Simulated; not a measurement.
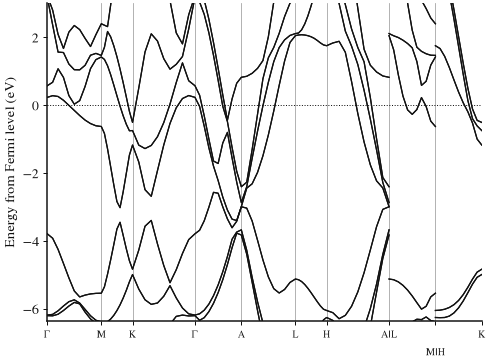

Band structure. Energies are counted from the Fermi level.

### Which Bravais lattice do the labels of the path belong to?

A hexagonal (primitive) lattice: the path Γ–M–K–Γ–A–L–H–A|L–M|H–K runs through the special points of its Brillouin zone.

Structure: B₂W, space group P6/mmm, 3 atoms in the cell, B2W type.

DFT PBE, spin-orbit coupling, plane waves, PAW, 10×10×8 k mesh, Gaussian smearing of 0.05 eV.

### Metal, semiconductor or insulator?

A metal: 8 spinor bands cross the Fermi level along this path (the two partners of a degenerate pair count as two).

### On which lines of the path do bands cross the Fermi level?

Bands cross the Fermi level on Γ–M, M–K, K–Γ, Γ–A, A–L, H–A, L–M and H–K, and not on L–H.

### Which levels at Γ lie nearest to the Fermi level?

At Γ the nearest levels lie 3.79 eV below and 0.23 eV above the Fermi level.

The cell is at 37 GPa in this functional.

The PBE single point with spin-orbit coupling behind this (3 atoms in its input) needed 5.1 s of wall time on 4 threads of AMD EPYC 9R45 (Zen 5), with a peak memory of 0.51 GiB. The host was shared, so the time is rough. The program was a development build.
